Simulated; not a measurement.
## Al_Zn (0) in a 54-atom cell of ZnS (F-43m)

How does the lattice of ZnS (F-43m) respond to Al_Zn at charge 0, and which states lie at the filling edge? The model is a cell of 54 host atoms with 1 Zn taken out and 1 Al put in.

Main program and level: unnamed code; plane-wave PAW DFT, r2SCAN; relaxation and single points of a defect supercell.

### 1. The structure

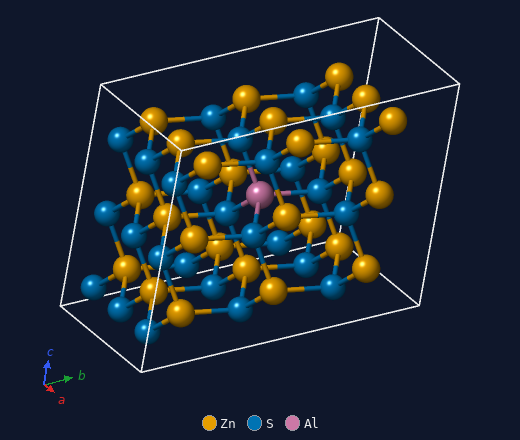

The cell as given, slightly off an axis (zinc orange, sulfur blue, aluminium pink).

The cell holds 54 atoms: 26 Zn, 27 S and 1 Al. Its edges and angles: a = 11.435 Å, b = 11.435 Å, c = 11.435 Å, α = 60.0°, β = 60.0°, γ = 60.0°. It derives from ZnS (space group F-43m). Nearest the centre at fractional (0.667, 0.333, 0.667): Al47 at 0.00 Å, S22 at 2.33 Å, S40 at 2.33 Å, S24 at 2.33 Å, S28 at 2.33 Å, Zn43 at 3.81 Å, Zn35 at 3.81 Å, Zn11 at 3.81 Å.

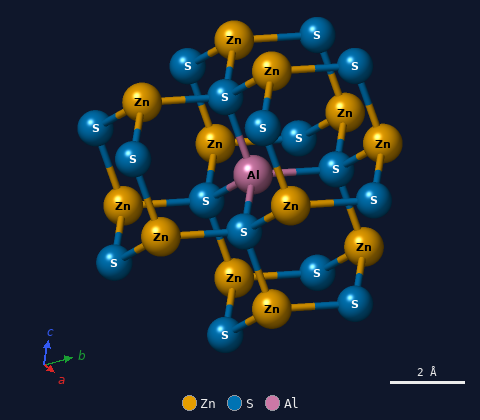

The atoms within 5 Å of the centre.

Screening for the image-charge correction: ε∞ = 6.09, ε0 = 9.21, computed on the host (DFPT, PBEsol, on the r2SCAN cell), and a cell off the functional's own equilibrium shifts the ionic part.

The cell's shortest repeat is 11.4 Å.

Spin is on, and the cell's moment is fixed at 1 μB.

### 2. Relaxing the atoms, r2SCAN

Random displacements of about 0.05 Å break the site symmetry at the start, so that the relaxation can reach a distorted minimum if there is one. Forces are taken at one point at (¼, ¼, ¼). The electron count is odd, so at least one spin is unpaired; this run locks the moment at 1 μB.

q0_M1.relax/input.yaml

```yaml
crystal:
  lattice:
    - [0.0, 8.08548368, 8.08548368]
    - [8.08548368, 0.0, 8.08548368]
    - [8.08548368, 8.08548368, 0.0]
  atoms:
    - { symbol: Zn, position: [0.0, 0.0, 0.0] }
    - { symbol: S, position: [0.25, 0.25, 0.25] }
    - { symbol: Zn, position: [0.0, 0.0, 0.33333333] }
    - { symbol: S, position: [0.25, 0.25, 0.58333333] }
    - { symbol: Zn, position: [0.0, 0.0, 0.66666667] }
    - { symbol: S, position: [0.25, 0.25, 0.91666667] }
    - { symbol: Zn, position: [0.0, 0.33333333, 0.0] }
    - { symbol: S, position: [0.25, 0.58333333, 0.25] }
    - { symbol: Zn, position: [0.0, 0.33333333, 0.33333333] }
    - { symbol: S, position: [0.25, 0.58333333, 0.58333333] }
    - { symbol: Zn, position: [0.0, 0.33333333, 0.66666667] }
    - { symbol: S, position: [0.25, 0.58333333, 0.91666667] }
    - { symbol: Zn, position: [0.0, 0.66666667, 0.0] }
    - { symbol: S, position: [0.25, 0.91666667, 0.25] }
    - { symbol: Zn, position: [0.0, 0.66666667, 0.33333333] }
    - { symbol: S, position: [0.25, 0.91666667, 0.58333333] }
    - { symbol: Zn, position: [0.0, 0.66666667, 0.66666667] }
    - { symbol: S, position: [0.25, 0.91666667, 0.91666667] }
    - { symbol: Zn, position: [0.33333333, 0.0, 0.0] }
    - { symbol: S, position: [0.58333333, 0.25, 0.25] }
    - { symbol: Zn, position: [0.33333333, 0.0, 0.33333333] }
    - { symbol: S, position: [0.58333333, 0.25, 0.58333333] }
    - { symbol: Zn, position: [0.33333333, 0.0, 0.66666667] }
    - { symbol: S, position: [0.58333333, 0.25, 0.91666667] }
    - { symbol: Zn, position: [0.33333333, 0.33333333, 0.0] }
    - { symbol: S, position: [0.58333333, 0.58333333, 0.25] }
    - { symbol: Zn, position: [0.33333333, 0.33333333, 0.33333333] }
    - { symbol: S, position: [0.58333333, 0.58333333, 0.58333333] }
    - { symbol: Zn, position: [0.33333333, 0.33333333, 0.66666667] }
    - { symbol: S, position: [0.58333333, 0.58333333, 0.91666667] }
    - { symbol: Zn, position: [0.33333333, 0.66666667, 0.0] }
    - { symbol: S, position: [0.58333333, 0.91666667, 0.25] }
    - { symbol: Zn, position: [0.33333333, 0.66666667, 0.33333333] }
    - { symbol: S, position: [0.58333333, 0.91666667, 0.58333333] }
    - { symbol: Zn, position: [0.33333333, 0.66666667, 0.66666667] }
    - { symbol: S, position: [0.58333333, 0.91666667, 0.91666667] }
    - { symbol: Zn, position: [0.66666667, 0.0, 0.0] }
    - { symbol: S, position: [0.91666667, 0.25, 0.25] }
    - { symbol: Zn, position: [0.66666667, 0.0, 0.33333333] }
    - { symbol: S, position: [0.91666667, 0.25, 0.58333333] }
    - { symbol: Zn, position: [0.66666667, 0.0, 0.66666667] }
    - { symbol: S, position: [0.91666667, 0.25, 0.91666667] }
    - { symbol: Zn, position: [0.66666667, 0.33333333, 0.0] }
    - { symbol: S, position: [0.91666667, 0.58333333, 0.25] }
    - { symbol: Zn, position: [0.66666667, 0.33333333, 0.33333333] }
    - { symbol: S, position: [0.91666667, 0.58333333, 0.58333333] }
    - { symbol: Al, position: [0.66666667, 0.33333333, 0.66666667] }
    - { symbol: S, position: [0.91666667, 0.58333333, 0.91666667] }
    - { symbol: Zn, position: [0.66666667, 0.66666667, 0.0] }
    - { symbol: S, position: [0.91666667, 0.91666667, 0.25] }
    - { symbol: Zn, position: [0.66666667, 0.66666667, 0.33333333] }
    - { symbol: S, position: [0.91666667, 0.91666667, 0.58333333] }
    - { symbol: Zn, position: [0.66666667, 0.66666667, 0.66666667] }
    - { symbol: S, position: [0.91666667, 0.91666667, 0.91666667] }
  host:
    repeats: [3, 3, 3]
    atoms:
      - { symbol: Zn, position: [0.0, 0.0, 0.0] }
      - { symbol: S, position: [0.75, 0.75, 0.75] }
basis:
  ecutwfc: 500
  xc_grid: 2
hamiltonian:
  xc: r2scan
  pseudopotentials: { kind: paw, paw: { folder: soft_1 } }
kpoints:
  mp_grid: { grid: [1, 1, 1], shift: [0.25, 0.25, 0.25] }
magnetization:
  spin_polarized: true
  initial_magnetization: 1
  spin_locking: { lock_magnetization: hard }
scf:
  occupations: { method: fixed }
  max_iter: 80
output:
  forces: true
  charged_corrections:
    epsilon: 6.09
    static_epsilon: 9.21
    defect_position: [0.666667, 0.333333, 0.666667]
relax:
  f_tol: 0.02
  max_steps: 80
  random_displacement: { amplitude: 0.05, seed: 1198 }
checkpoint:
  write: "../q0_M1.relax.run"
  compress: false
  write_wavefunctions: true
  write_every: 100000
```

Started as:

```bash
dft run input.yaml --threads 8 --pin off --max-ram 15073MiB --backend cpu --events-out ev --progress --plain --runs-dir out
```

Numbers of over 12 decimals in the logs are rounded to 6 here.

What it wrote:

```text
[... repeated set-up lines and file paths are left out, and long positions are rounded to six places ...]
Warning: This run holds its total moment fixed (magnetization.spin_locking.lock_magnetization: hard) and mixes its density by anderson or broyden (scf.mixing.algorithm, typed or taken by auto). [...]
Engine: dft, aarch64-unknown-linux-gnu
Pseudopotentials: kind: paw
Pseudopotential: Zn, paw, valence charge 12, recommended cutoff 500 eV (meta_gga), soft_1/Zn.paw
Pseudopotential: S, paw, valence charge 6, recommended cutoff 500 eV (meta_gga), soft_1/S.paw
Pseudopotential: Al, paw, valence charge 3, recommended cutoff 500 eV (meta_gga), soft_1/Al.paw
Functional definition: r2SCAN
  parameter k0 = 0.174
  parameter k1 = 0.065
  parameter a1 = 4.9479
  exchange = r2scan_x(k0 = k0, k1 = k1, a1 = a1)
  correlation = r2scan_c
Crystal: 54 atoms, lattice volume = 1057.178 Å³
Basis set: ecut = 500 eV, 26813 PW (Γ), exchange–correlation on 180×180×180 points (8 copies of the dense FFT grid, shifted against one another)
Bands: 293, of which v1, the nominal top of the filled ones, is band 239 counted from 1 (238 counted from 0)
Symmetry: 1 space group operations
k-points: 1
Non-local potential: Zn, projectors of the file, l = 0: 2, l = 1: 2, l = 2: 3, l = 3: 1
Non-local potential: S, projectors of the file, l = 0: 2, l = 1: 2, l = 2: 1
Non-local potential: Al, projectors of the file, l = 0: 2, l = 1: 2, l = 2: 1
PAW form: soft (Blöchl's): semilocal exchange-correlation on the pseudo side does not see the compensation charge
PAW frozen core: Zn, regenerated for the run's functional (the file was generated under x = pbe(κ = 0.804, μ = 0.219515), c = pbe(β = 0.066725))
PAW frozen core: S, regenerated for the run's functional (the file was generated under x = pbe(κ = 0.804, μ = 0.219515), c = pbe(β = 0.066725))
PAW frozen core: Al, regenerated for the run's functional (the file was generated under x = pbe(κ = 0.804, μ = 0.219515), c = pbe(β = 0.066725))
PAW one-centre angular grid: Zn, 590 points (default); XC on 160 Gauss nodes
PAW one-centre angular grid: S, 302 points (default); XC on 160 Gauss nodes
PAW one-centre angular grid: Al, 302 points (default); XC on 160 Gauss nodes
Initial density: superposition of atomic densities (chi_scale 0.1, normalization cell, long waves kept (reshape's long-wave potential 0.08 eV rms))
Starting moments: Σ|m| = 1 μB on 54 of 54 sites
Initial wavefunctions: pseudopotential atomic-orbital guess
Functional: x = r2scan, c = r2scan; τ floored in thin density (d = 2e-4 eV/Å³)
SCF iter   1: F=—  HF=-111515.444882 eV  |F-HF|=—  |Δ(HF+E_count)|=         —  Δρ=2.80e-2 (↑2.58e-2 ↓2.80e-2)  dr2=1.80e1  dr2_τ=1.06e-1  dr2_m=1.56e-2  M=1.000 μB ∫|m|=1.000 μB  β_m=1.20  ethr=3.10e-3  ⟨swp⟩=5.0  Hψ=2142  notcnv=0  defer=98
preconditioner: auto → Resta (q_TF=auto, 2.389 Å⁻¹)  ε∞=5.4  [insulator: Δε(μ)=0.730 eV  Ē_g=11.932 eV  n_scr=258 (ndim 8)  ℏωp=24.9 eV  f_vac=0.000  ε∞_Penn≈5.4]
spin=Collinear: Resta preconditioning applied to the charge; magnetization (m = ρ↑ − ρ↓) channel mixes plain (no charge-response kernel on spin).
SCF iter   2: F=—  HF=-111513.707675 eV  |F-HF|=—  |Δ(HF+E_count)|=    1.74e0  Δρ=1.56e-2 (↑1.56e-2 ↓1.55e-2)  dr2=7.11e0  dr2_τ=1.21e-2  dr2_m=2.50e-4  M=1.000 μB ∫|m|=1.028 μB  β_m=1.20  ethr=3.10e-3  ⟨swp⟩=3.0  Hψ=1029  notcnv=0  defer=100  κ⁻¹=1.0e0(r=1)
SCF iter   3: F=—  HF=-111513.458308 eV  |F-HF|=—  |Δ(HF+E_count)|=   2.49e-1  Δρ=5.71e-3 (↑5.66e-3 ↓5.71e-3)  dr2=1.26e0  dr2_τ=3.14e-3  dr2_m=8.53e-4  M=1.000 μB ∫|m|=1.063 μB  β_m=1.20  ethr=1.49e-3  ⟨swp⟩=4.0  Hψ=972  notcnv=0  defer=104  κ⁻¹=3.3e-2(r=2)
SCF iter   4: F=—  HF=-111513.456154 eV  |F-HF|=—  |Δ(HF+E_count)|=   2.15e-3  Δρ=2.20e-3 (↑1.87e-3 ↓2.20e-3)  dr2=1.28e-1  dr2_τ=7.35e-4  dr2_m=1.26e-3  M=1.000 μB ∫|m|=1.084 μB  β_m=1.20  ethr=2.64e-4  ⟨swp⟩=3.5  Hψ=1024  notcnv=0  defer=105  κ⁻¹=6.9e-3(r=3)
SCF iter   5: F=—  HF=-111513.494613 eV  |F-HF|=—  |Δ(HF+E_count)|=   3.85e-2  Δρ=1.47e-3 (↑1.47e-3 ↓1.37e-3)  dr2=5.74e-2  dr2_τ=2.26e-4  dr2_m=9.88e-5  M=1.000 μB ∫|m|=1.083 μB  β_m=1.20  ethr=2.67e-5  ⟨swp⟩=2.0  Hψ=567  notcnv=0  defer=105  κ⁻¹=1.8e-3(r=4)
SCF iter   6: F=—  HF=-111513.501469 eV  |F-HF|=—  |Δ(HF+E_count)|=   6.86e-3  Δρ=3.87e-4 (↑3.18e-4 ↓3.87e-4)  dr2=4.71e-3  dr2_τ=4.11e-5  dr2_m=6.26e-5  M=1.000 μB ∫|m|=1.085 μB  β_m=1.20  ethr=1.20e-5  ⟨swp⟩=3.5  Hψ=815  notcnv=0  defer=105  κ⁻¹=2.6e-4(r=5)
SCF iter   7: F=—  HF=-111513.502096 eV  |F-HF|=—  |Δ(HF+E_count)|=   6.27e-4  Δρ=2.94e-4 (↑2.94e-4 ↓2.91e-4)  dr2=2.54e-3  dr2_τ=1.46e-5  dr2_m=1.21e-6  M=1.000 μB ∫|m|=1.083 μB  β_m=1.20  ethr=9.88e-7  ⟨swp⟩=2.5  Hψ=775  notcnv=0  defer=105  κ⁻¹=3.5e-5(r=6)
SCF iter   8: F=—  HF=-111513.503554 eV  |F-HF|=—  |Δ(HF+E_count)|=   1.46e-3  Δρ=1.11e-4 (↑1.09e-4 ↓1.11e-4)  dr2=3.96e-4  dr2_τ=2.15e-6  dr2_m=3.37e-6  M=1.000 μB ∫|m|=1.081 μB  β_m=1.20  ethr=5.32e-7  ⟨swp⟩=2.0  Hψ=969  notcnv=0  defer=105  κ⁻¹=4.2e-6(r=7)
SCF iter   9: F=—  HF=-111513.503603 eV  |F-HF|=—  |Δ(HF+E_count)|=   4.91e-5  Δρ=1.14e-4 (↑1.14e-4 ↓1.11e-4)  dr2=2.86e-4  dr2_τ=8.12e-7  dr2_m=2.44e-7  M=1.000 μB ∫|m|=1.082 μB  β_m=1.20  ethr=8.30e-8  ⟨swp⟩=2.0  Hψ=729  notcnv=0  defer=105  κ⁻¹=1.2e-6(r=8)
SCF iter  10: F=—  HF=-111513.503546 eV  |F-HF|=—  |Δ(HF+E_count)|=   5.69e-5  Δρ=3.42e-5 (↑3.38e-5 ↓3.42e-5)  dr2=3.56e-5  dr2_τ=9.90e-8  dr2_m=3.09e-7  M=1.000 μB ∫|m|=1.082 μB  β_m=1.20  ethr=5.99e-8  ⟨swp⟩=2.0  Hψ=571  notcnv=0  defer=105  κ⁻¹=1.0e-6(r=8)
SCF iter  11: F=-111513.503496 eV  HF=-111513.503491 eV  |F-HF|=4.52e-6  |Δ(HF+E_count)|=   5.44e-5  Δρ=1.41e-5 (↑1.40e-5 ↓1.41e-5)  dr2=4.71e-6  dr2_τ=2.93e-8  dr2_m=3.03e-8  M=1.000 μB ∫|m|=1.082 μB  ethr=2.10e-9  ⟨swp⟩=4.0  Hψ=1993  notcnv=0
SCF 1 converged in 11 iterations: F = -111513.503496 eV  dr2 = 4.71e-6
  greatest PAW one-centre occupation: 0.984 electrons in one spin orbital (limit 2), on the Zn atom at site 42 (counted from 0), in its partial waves of l = 2
relax step   1: F+E_penalty+E_count = -111513.50349597 eV  Δ(F+E_penalty+E_count) = +0.000e0 eV  max|allowed force component| = 1.035e0 eV/Å  Δτ_max = 0.0000 Å  (11 SCF iters, dr2 threshold 1.00e-5 eV, accepted)
[... the SCF cycles and remarks between the steps are left out from here to the last step ...]
relax step   2: F+E_penalty+E_count = -111514.01277649 eV  Δ(F+E_penalty+E_count) = -5.093e-1 eV  max|allowed force component| = 5.228e-1 eV/Å  Δτ_max = 0.0594 Å  (7 SCF iters, dr2 threshold 6.69e-5 eV, accepted)
relax step   3: F+E_penalty+E_count = -111514.22244999 eV  Δ(F+E_penalty+E_count) = -2.097e-1 eV  max|allowed force component| = 4.864e-2 eV/Å  Δτ_max = 0.0620 Å  (8 SCF iters, dr2 threshold 1.71e-5 eV, accepted)
relax step   4: F+E_penalty+E_count = -111514.22477288 eV  Δ(F+E_penalty+E_count) = -2.323e-3 eV  max|allowed force component| = 2.483e-2 eV/Å  Δτ_max = 0.0126 Å  (9 SCF iters, accepted)
relax step   5: F+E_penalty+E_count = -111514.22251197 eV  Δ(F+E_penalty+E_count) = +2.261e-3 eV  max|allowed force component| = 3.145e-2 eV/Å  Δτ_max = 0.0138 Å  (9 SCF iters, rejected (line search))
SCF iter   1: F=—  HF=-111514.221089 eV  |F-HF|=—  |Δ(HF+E_count)|=         —  Δρ=2.46e-4 (↑2.21e-4 ↓2.46e-4)  dr2=1.47e-3  dr2_τ=1.17e-3  dr2_m=3.00e-6  M=1.000 μB ∫|m|=1.074 μB  β_m=1.20  ethr=2.92e-6  ⟨swp⟩=6.0  Hψ=1501  notcnv=0  defer=105
SCF iter   2: F=—  HF=-111514.224834 eV  |F-HF|=—  |Δ(HF+E_count)|=   3.75e-3  Δρ=1.56e-4 (↑1.56e-4 ↓1.53e-4)  dr2=5.25e-4  dr2_τ=2.46e-6  dr2_m=1.29e-7  M=1.000 μB ∫|m|=1.075 μB  β_m=1.20  ethr=3.07e-7  ⟨swp⟩=2.5  Hψ=1120  notcnv=0  defer=105  κ⁻¹=1.0e0(r=1)
SCF iter   3: F=—  HF=-111514.224821 eV  |F-HF|=—  |Δ(HF+E_count)|=   1.29e-5  Δρ=1.00e-4 (↑9.75e-5 ↓1.00e-4)  dr2=2.25e-4  dr2_τ=7.22e-7  dr2_m=4.34e-8  M=1.000 μB ∫|m|=1.075 μB  β_m=1.20  ethr=1.10e-7  ⟨swp⟩=1.5  Hψ=488  notcnv=0  defer=101  κ⁻¹=3.9e-2(r=2)
SCF iter   4: F=—  HF=-111514.224843 eV  |F-HF|=—  |Δ(HF+E_count)|=   2.22e-5  Δρ=1.65e-5 (↑1.49e-5 ↓1.65e-5)  dr2=1.25e-5  dr2_τ=3.47e-8  dr2_m=5.02e-8  M=1.000 μB ∫|m|=1.075 μB  β_m=1.20  ethr=4.71e-8  ⟨swp⟩=2.5  Hψ=907  notcnv=0  defer=99  κ⁻¹=8.6e-4(r=3)
SCF iter   5: F=—  HF=-111514.225452 eV  |F-HF|=—  |Δ(HF+E_count)|=   6.09e-4  Δρ=1.15e-5 (↑1.15e-5 ↓1.09e-5)  dr2=6.77e-6  dr2_τ=1.37e-8  dr2_m=8.06e-9  M=1.000 μB ∫|m|=1.075 μB  β_m=1.20  ethr=2.63e-9  ⟨swp⟩=2.0  Hψ=638  notcnv=0  defer=99  κ⁻¹=5.9e-4(r=4)
SCF iter   6: F=—  HF=-111514.225454 eV  |F-HF|=—  |Δ(HF+E_count)|=   1.48e-6  Δρ=2.61e-6 (↑2.46e-6 ↓2.61e-6)  dr2=3.16e-7  dr2_τ=3.22e-9  dr2_m=1.00e-8  M=1.000 μB ∫|m|=1.075 μB  β_m=1.20  ethr=1.42e-9  ⟨swp⟩=2.0  Hψ=963  notcnv=0  defer=99  κ⁻¹=7.1e-5(r=5)
SCF iter   7: F=—  HF=-111514.225454 eV  |F-HF|=—  |Δ(HF+E_count)|=   1.15e-7  Δρ=1.76e-6 (↑1.73e-6 ↓1.76e-6)  dr2=1.46e-7  dr2_τ=4.54e-10  dr2_m=8.71e-10  M=1.000 μB ∫|m|=1.075 μB  β_m=1.20  ethr=2.10e-11  ⟨swp⟩=4.0  Hψ=1971  notcnv=0  κ⁻¹=2.3e-5(r=6)
SCF iter   8: F=-111514.225454 eV  HF=-111514.225454 eV  |F-HF|=1.96e-8  |Δ(HF+E_count)|=   1.43e-7  Δρ=7.18e-7 (↑7.18e-7 ↓6.61e-7)  dr2=1.62e-8  dr2_τ=1.29e-10  dr2_m=3.72e-10  M=1.000 μB ∫|m|=1.075 μB  ethr=2.10e-11  ⟨swp⟩=4.0  Hψ=1711  notcnv=0
SCF 6 converged in 8 iterations: F = -111514.225454 eV  dr2 = 1.62e-8
relax step   6: F+E_penalty+E_count = -111514.22545383 eV  Δ(F+E_penalty+E_count) = -6.809e-4 eV  max|allowed force component| = 2.405e-3 eV/Å  Δτ_max = 0.0062 Å  (8 SCF iters, accepted)
NSCF: frozen V_eff on 1 k-points
the band table was solved once a step of the walk had ended and its energy, with any forces and stress, was formed, with the checks that follow a solve (2629 applications of the Hamiltonian). They found nothing against the state; [...]
iter 1 solved again at ethr=3.40e-12 eV; its pass at ethr=3.10e-3 eV (dr2=1.62e-8 eV) is discarded
SCF iter   1: F=—  HF=-111514.225454 eV  |F-HF|=—  |Δ(HF+E_count)|=         —  Δρ=7.17e-7 (↑7.17e-7 ↓6.61e-7)  dr2=1.62e-8  dr2_τ=1.29e-10  dr2_m=3.71e-10  M=1.000 μB ∫|m|=1.075 μB  β_m=1.20  ethr=3.40e-12  ⟨swp⟩=2.0  Hψ=2102  notcnv=0
SCF iter   2: F=-111514.225454 eV  HF=-111514.225454 eV  |F-HF|=1.12e-8  |Δ(HF+E_count)|=   9.72e-9  Δρ=5.32e-7 (↑5.18e-7 ↓5.32e-7)  dr2=1.07e-8  dr2_τ=3.86e-11  dr2_m=1.07e-11  M=1.000 μB ∫|m|=1.075 μB  ethr=3.40e-12  ⟨swp⟩=2.5  Hψ=1072  notcnv=0
SCF 7 converged in 2 iterations: F = -111514.225454 eV  dr2 = 1.07e-8
NSCF: frozen V_eff on 1 k-points
the band table was solved once a step of the walk had ended and its energy, with any forces and stress, was formed, with the checks that follow a solve (1786 applications of the Hamiltonian). They found nothing against the state; [...]
SCF converged after 2 iterations
Stability not checked: this state was not tested for a lower state beside it, because the mixer in use, unlike msr1, does not test its closes by its own steps (another_mixer; see scf.mixing.algorithm and scf.lower_state_search)
Magnetization: 1.0000 μB (239.0000 up, 238.0000 down)
Absolute magnetization: 1.0878 μB (∫|ρ↑−ρ↓|, with the PAW one-centre terms)
Spin contamination: 0.0003 ħ² per cell (⟨S²⟩ above its minimum at these occupations)
Per-site moments (μB) at R_I (Å): [(0.00486566, 0.959685), (0.013627, 0.959681), (0.00486253, 0.957182), [... 51 left out ...]
Free energy (F): -111514.225454 eV
Harris-Foulkes:  -111514.225454 eV  (|F-HF|=1.12e-8)
Internal energy: -111514.225454 eV  (E = F + TS)
E sigma→0 (E₀):  -111514.225454 eV
Fermi energy:    8.651391 (↑ 8.651391, ↓ 5.510365) eV
--- Per-component energies (eV) ---
  E_band       = -34.916903
  E_kinetic    = 6688.883066
  E_local      = -59844.597218  (includes V_loc(G=0)·N_el)
  E_nonlocal   = 22426.497810
  E_hartree    = 22954.679013
  E_xc         = -4124.523882
  E_vxc        = -3776.639425  (∫ρ·V_xc dr)
  E_paw        = -66960.094962  (= ΣΔE_a)
  E_vpaw       = -11621.344341  (= ΣTr[D̂ρ^β])
  E_aug_tail   = 0.001783  (compensation charges beyond the density's cutoff)
  E_vtau       = 182.923282  (kinetic-family band-sum trace: ∫τ·v_τ [+ j·A + Jᵃ·Aᵃ] dr)
  E_ewald      = -32647.299215
  E_core_change = -7.771848  (= ΣΔE_core)
  E_smearing   = -0.000000  (= −TS)
  E_closure    = 0.000000  (closes the sum)
  Σ components = -111514.225454   (vs F -111514.225454, Δ=0.00e0)
--- Forces (eV/Å), atoms counted from 1 ---
  atom   1  Zn    -0.00023304     0.00055131     0.00029976
  atom   2  S      0.00193348     0.00079974    -0.00061905
  [... 8 atoms left out ...]
  atom  11  Zn    -0.00149908     0.00032460     0.00042308
  [... 10 atoms left out ...]
  atom  22  S      0.00034519     0.00065611     0.00112972
  [... 1 atom left out ...]
  atom  24  S     -0.00019145    -0.00047559    -0.00053993
  atom  25  Zn    -0.00045073    -0.00085144     0.00010998
  [... 2 atoms left out ...]
  atom  28  S      0.00021624    -0.00030615    -0.00048770
  [... 6 atoms left out ...]
  atom  35  Zn    -0.00046608     0.00109702    -0.00072656
  [... 4 atoms left out ...]
  atom  40  S      0.00130416     0.00018689     0.00048574
  [... 2 atoms left out ...]
  atom  43  Zn    -0.00034019     0.00084503    -0.00046898
  [... 3 atoms left out ...]
  atom  47  Al    -0.00242121    -0.00052436    -0.00095763
  [... 5 atoms left out ...]
  atom  53  Zn    -0.00013018    -0.00019693     0.00072521
  [... 1 atom left out ...]
  max |Σ_I F_I| component: 1.28e-3 eV/Å
--- Band table (eV) ---
  k-point 0 ↑: bands = ["-8.1758", "-7.7906", "-7.6021", "-7.5389", [... 285 left out ...] "12.7912", "12.8024", "12.8025", "12.8855"]
  k-point 0 ↓: bands = ["-8.1502", "-7.7665", "-7.5792", "-7.5141", [... 285 left out ...] "12.8240", "12.8343", "12.8344", "12.9147"]
--- Relaxed structure (6 steps of the walk, 5 accepted, 0 SCFs on fresh bases) ---
  F+E_penalty+E_count = -111514.22545383 eV   max|allowed force component| = 2.405e-3 eV/Å
  atoms:
    - { symbol: Zn, position: [0.000261, -0.000645, -6.181673933307899e-5] }
    - { symbol: S, position: [0.250114, 0.250166, 0.249760] }
    [... 8 atoms left out ...]
    - { symbol: Zn, position: [0.000235, 0.335110, 0.667641] }
    [... 10 atoms left out ...]
    - { symbol: S, position: [0.585577, 0.252695, 0.585201] }
    [... 1 atom left out ...]
    - { symbol: S, position: [0.585091, 0.252195, 0.910638] }
    - { symbol: Zn, position: [0.328834, 0.335202, -6.695942173345903e-5] }
    [... 2 atoms left out ...]
    - { symbol: S, position: [0.585088, 0.578092, 0.584747] }
    [... 6 atoms left out ...]
    - { symbol: Zn, position: [0.328815, 0.667424, 0.667733] }
    [... 4 atoms left out ...]
    - { symbol: S, position: [0.910951, 0.252205, 0.584748] }
    [... 2 atoms left out ...]
    - { symbol: Zn, position: [0.667938, 0.335101, -6.448829411731527e-5] }
    [... 3 atoms left out ...]
    - { symbol: Al, position: [0.666823, 0.333977, 0.666526] }
    [... 5 atoms left out ...]
    - { symbol: Zn, position: [0.667941, 0.667402, 0.667643] }
    [... 1 atom left out ...]
```

Elapsed: 3.1 min, on 8 threads of Arm Neoverse V2, shared host; peak memory 5 GiB; 24 min of CPU time.

[end of part 1 of 2]

[Logs are printed without paths, hosts, clocks, repeated set-up lines and the standing remarks that a program may print on its own settings, such as how far it seeks lower states.]

[Hosts, paths, dates, database ids (printed as entryN), source tags and the programs' standing remarks are cut or masked in the printed files.]

[A defect's name tells the site on which it was built; relaxed atoms can leave that site.]

[For some hosts the program warned that the k-mesh of the response run may be too coarse for force constants and the static dielectric constant; such warnings are not shown here.]
